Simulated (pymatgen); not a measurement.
# Diffraction lines of Sr₃Cr₂O₈

Sr₃Cr₂O₈ in the trigonal space group R3̄m; a = 5.562 Å and c = 20.221 Å. The X-ray powder pattern was calculated from the crystal structure from 1° to 12° for X-rays of 0.3542 Å (kinematic theory, neutral, spherical atoms, B factors of 0.5 to 0.8 Å²). Lines under 2 % of the strongest are left out.

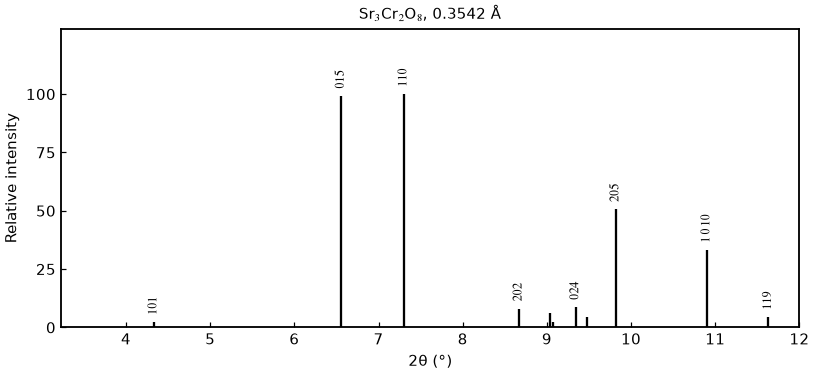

The highest line, (110), stands at 2θ = 7.30° (d = 2.781 Å). The next strongest, (015) at 6.56°, reaches 99 % of it. Four lines reach a fifth of the strongest: (015), (110), (205) and (1 0 10). Towards low angles the pattern ends with (101) at 4.33°, from planes 4.686 Å apart.

The nine strongest lines:

```
2θ (°)  d (Å)     hkl  planes  relative intensity
  6.56  3.097     015       6                  99
  7.30  2.781     110       6                 100
  8.67  2.343     202       6                   8
  9.04  2.247     009       2                   6
  9.34  2.174     024       6                   9
  9.47  2.145     116      12                   5
  9.82  2.069     205       6                  51
 10.90  1.865  1 0 10       6                  33
 11.63  1.748     119      12                   4
```

Measured cost: 1.5 s on 1 thread of Arm Neoverse V1, shared host (pymatgen, X-ray powder pattern, Sr3Cr2O8).
